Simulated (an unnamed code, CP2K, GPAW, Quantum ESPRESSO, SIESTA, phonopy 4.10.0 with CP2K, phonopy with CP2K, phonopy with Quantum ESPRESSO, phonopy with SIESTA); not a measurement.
# GaN (P6_3mc): zone-centre modes from displaced atoms, part 3 of 3

Wanted: relaxed cell and Γ modes of GaN (P6_3mc), from more than one program.

Quantum ESPRESSO 7.5; DFT PBE, scalar-relativistic, plane waves, JTH PAW pseudopotentials (first level; the others are named where they enter).

So far, highest optical zone-centre mode (no LO-TO term) (cm⁻¹): step 5 (force constants by phonopy, Quantum ESPRESSO PBE (own cell)) 656; step 9 (force constants by phonopy, CP2K PBE DZVP-MOLOPT-SR-GTH) 668; step 13 (from forces to phonons, SIESTA PBE DZP) 659.

The database entry behind the starting cell differs from later determinations by our own check (about 0.3 % short, ideal inner coordinate), so it need not match the best structure at ambient conditions.

### 17. From forces to phonons, CP2K GFN1-xTB

Level of this step: GFN1-xTB tight binding, periodic (phonopy 4.10.0 with CP2K).

Input file phonons.py:

```python
import numpy as np
import phonopy

ph = phonopy.load('phonopy_disp.yaml', produce_fc=False, is_nac=False)
f = np.load('forces.npy')
ph.forces = f - f.mean(axis=1, keepdims=True)
ph.produce_force_constants()
ph.symmetrize_force_constants()
ph.run_qpoints([[0, 0, 0]])
print('THz', np.round(ph.qpoints.frequencies[0], 3))
ph.set_irreps([0, 0, 0], degeneracy_tolerance=0.05)
ph.show_irreps()
```

On the command line:

```bash
$ python phonons.py
```

Log:

```text
THz [-0.    -0.     0.     0.501  0.501  7.79  14.41  14.41  14.754 14.754
 15.414 16.152]

-------------------------------
  Irreducible representations
-------------------------------
q-point: [0. 0. 0.]
Point group: 6mm
Point group at q-point: 6mm

Original rotation matrices:

     1         2         3         4         5         6
 --------  --------  --------  --------  --------  --------
  1  0  0   1 -1  0   0 -1  0  -1  0  0  -1  1  0   0  1  0
  0  1  0   1  0  0   1 -1  0   0 -1  0  -1  0  0  -1  1  0
  0  0  1   0  0  1   0  0  1   0  0  1   0  0  1   0  0  1

     7         8         9        10        11        12
 --------  --------  --------  --------  --------  --------
[...]
Transformation matrix:

 1.000 -0.000  0.000
 0.000  1.000  0.000
 0.000  0.000  1.000

Rotation matrices after transformation matrix:

     E        C6        C3        C2        C3        C6
 --------  --------  --------  --------  --------  --------
[...]
sgd       sgv       sgd       sgv       sgd       sgv
 --------  --------  --------  --------  --------  --------
[...]
1  0  0   1 -1  0   0 -1  0  -1  0  0  -1  1  0   0  1  0
  0  0  1   0  0  1   0  0  1   0  0  1   0  0  1   0  0  1

Character table:

  1 (  -0.000): Not found. Try adjusting tolerance value in IRREPS.
    ( 3,   0.0) ( 2,   0.0) ( 0,   0.0) ( 1, 180.0) ( 0,   0.0) ( 2,   0.0)
    ( 1,   0.0) ( 1,   0.0) ( 1,   0.0) ( 1,   0.0) ( 1,   0.0) ( 1,   0.0)

  4 (   0.501): E2
    ( 2,   0.0) ( 1, 180.0) ( 1, 180.0) ( 2,   0.0) ( 1, 180.0) ( 1, 180.0)
[...]
6 (   7.790): B1
[...]
7 (  14.410): E2
[...]
9 (  14.754): E1
[...]
11 (  15.414): A1
[...]
12 (  16.152): B1
    ( 1,   0.0) ( 1, 180.0) ( 1,   0.0) ( 1, 180.0) ( 1,   0.0) ( 1, 180.0)
    ( 1, 180.0) ( 1,   0.0) ( 1, 180.0) ( 1,   0.0) ( 1, 180.0) ( 1,   0.0)
```

Numbers from this step:

```yaml
highest_optical_zone_centre_mode_no_lo_to_term: 538.8 cm⁻¹
lowest_optical_zone_centre_mode: 16.7 cm⁻¹
```

No LO-TO term; unit eigenvectors of the mass-weighted matrix. Modes at Γ, with each element's share of the kinetic energy:

| mode | frequency (cm⁻¹) | Ga % | N % |
| --- | --- | --- | --- |
| 1 | 0.0 | 83 | 17 |
| 2 | 0.0 | 83 | 17 |
| 3 | 0.0 | 83 | 17 |
| 4 | 16.7 | 83 | 17 |
| 5 | 16.7 | 83 | 17 |
| 6 | 259.9 | 95 | 5 |
| 7 | 480.7 | 17 | 83 |
| 8 | 480.7 | 17 | 83 |
| 9 | 492.1 | 17 | 83 |
| 10 | 492.1 | 17 | 83 |
| 11 | 514.1 | 17 | 83 |
| 12 | 538.8 | 5 | 95 |

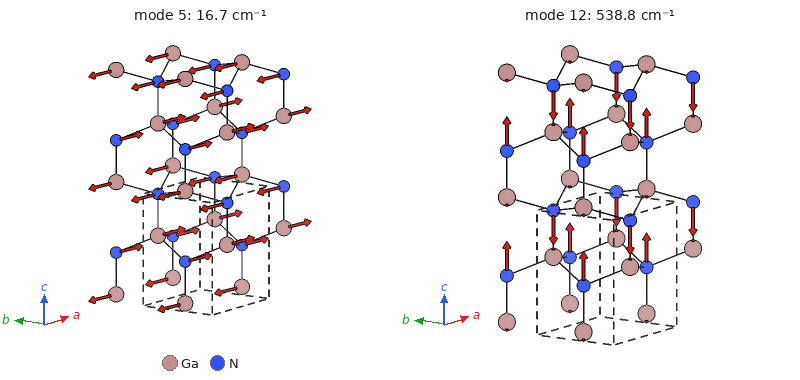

Displacement patterns of modes 5 and 12 at Γ; arrows are exaggerated. 2×2×2 cells are drawn. Some periodic images of atoms are drawn too.

The highest optical mode goes from 656 cm⁻¹ in the first level to 539 cm⁻¹ in the same cell, which was relaxed with PBE and not with GFN1-xTB.

### 18. Side by side: Quantum ESPRESSO PBE JTH PAW 50 (own cell) and CP2K GFN1-xTB

Modes are paired by rank here, not by symmetry.

Numbers from this step:

| Property | Result |
| --- | --- |
| root-mean-square difference | 74.49 cm⁻¹ |
| largest difference | 118.1 cm⁻¹ |

Mode numbers are those of the first run; the acoustic modes at Γ are left out. Frequencies side by side, by row:

```csv
q (reciprocal lattice),mode,Quantum ESPRESSO PBE JTH PAW 50 (own cell) (cm⁻¹),CP2K GFN1-xTB (cm⁻¹)
0 0 0,4,134.8,16.7
0 0 0,5,134.8,16.7
0 0 0,6,318.9,259.9
0 0 0,7,499.8,480.7
0 0 0,8,522.7,480.7
0 0 0,9,522.7,492.1
0 0 0,10,530.6,492.1
0 0 0,11,530.6,514.1
0 0 0,12,655.9,538.8
```

The largest difference on the solved modes is 118.1 cm⁻¹, 18 % of the first level's highest frequency, between 135 and 17 cm⁻¹ as paired by rank.

### 19. All levels side by side

Results are set side by side.

Optical modes at the zone centre, no LO-TO term. Levels:

| level | volume (Å³/atom) | highest (cm⁻¹) | median (cm⁻¹) | lowest optical (cm⁻¹) | imaginary modes |
| --- | --- | --- | --- | --- | --- |
| Quantum ESPRESSO PBE JTH PAW 50 (own cell) | 11.76 | 655.9 | 522.7 | 134.8 | 0 |
| CP2K PBE DZVP-MOLOPT-SR-GTH 1200 | 11.76 | 668 | 534.1 | 131.8 | 0 |
| SIESTA PBE DZP | 11.76 | 658.7 | 543.5 | 139.6 | 0 |
| CP2K GFN1-xTB | 11.76 | 538.8 | 480.7 | 16.7 | 0 |

The highest mode spans 538.8 to 668.0 cm⁻¹ over the rows.

### 20. Results

- space group after relaxation: P6_3mc
- highest and lowest optical mode, Quantum ESPRESSO PBE JTH PAW 50 (own cell): 656 and 135 cm⁻¹
- highest and lowest optical mode, CP2K PBE DZVP-MOLOPT-SR-GTH 1200: 668 and 132 cm⁻¹
- highest and lowest optical mode, SIESTA PBE DZP: 659 and 140 cm⁻¹
- highest and lowest optical mode, CP2K GFN1-xTB: 539 and 17 cm⁻¹
- highest optical zone-centre mode (no LO-TO term) (first level): 655.9 cm⁻¹

In words: With Quantum ESPRESSO PBE the optical modes of GaN at the zone centre run from 135 to 656 cm⁻¹, so it is stable at Γ. Without the LO-TO term the highest polar mode is the transverse one. In the first level's cell, CP2K PBE DZVP-MOLOPT-SR-GTH 1200 misses Quantum ESPRESSO PBE JTH PAW 50 by 1.6 %, and CP2K GFN1-xTB, the farthest, misses it by 11 % of its highest frequency (root mean square). Of the further levels CP2K PBE DZVP-MOLOPT-SR-GTH 1200 and SIESTA PBE DZP stand closest, 1.6 % apart by the same measure. Where modes are paired by rank, a crossing of modes can hide larger changes than these shares show. No phonons were obtained from GPAW PBE dzp. No row of the table has an imaginary mode at the zone centre; other wavevectors were not solved. No LO-TO term was added to the displaced-cell results, so polar modes near Γ lack their splitting. Fitted and semiempirical models are trusted only near the systems that they were fitted to. These are harmonic frequencies at zero temperature: anharmonic shifts and linewidths and thermal expansion are left out.

Wall times in the study that this comes from, which may hold more runs than are used here (GaN, 4 atoms), all on 4 threads of Arm Neoverse V2, shared host:

| program | run | level | k-mesh | cutoff | basis | supercell | wall time |
| --- | --- | --- | --- | --- | --- | --- | --- |
| unnamed code | SCF | PBE | 6×6×4 | 420 eV | – | – | 0.74 s |

[Host names and launcher messages were left out of these logs when they were recorded.]

[Logs are printed without paths, hosts, clocks, repeated set-up lines and the standing remarks that a program may print on its own settings, such as how far it seeks lower states.]

[Hosts, paths, dates, database ids (printed as entryN), source tags and the programs' standing remarks are cut or masked in the printed files.]
